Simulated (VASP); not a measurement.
# Electronic density of states of CoSi₂

CoSi₂, cubic, space group Fm3̄m (No. 225); a = 5.357 Å. A PBE calculation by VASP (a plane-wave cutoff of 450 eV and 15 × 15 × 15 k-points). The cell was relaxed with PBE. Zero is the Fermi level.

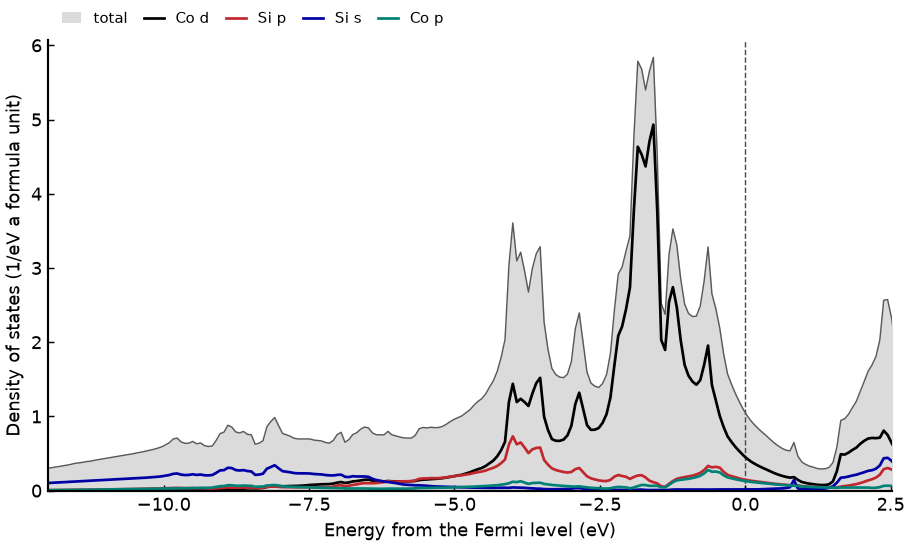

At the Fermi level there are 1.1 states per eV and formula unit. That is little beside the 3.1 that the 2 eV below average. Free of electron–phonon enhancement, the electronic heat capacity that goes with it has γ = 2.5 mJ/(mol K²). The curves by orbital count only what lies inside spheres round the atoms.

Cost of the run (VASP, SCF and DOS, PBE, spin-polarised, CoSi2, 3 atoms, k-mesh 15×15×15, cutoff 450 eV): 47 s of wall time on 2 MPI ranks of Intel Xeon 6975P-C (Granite Rapids), shared host.
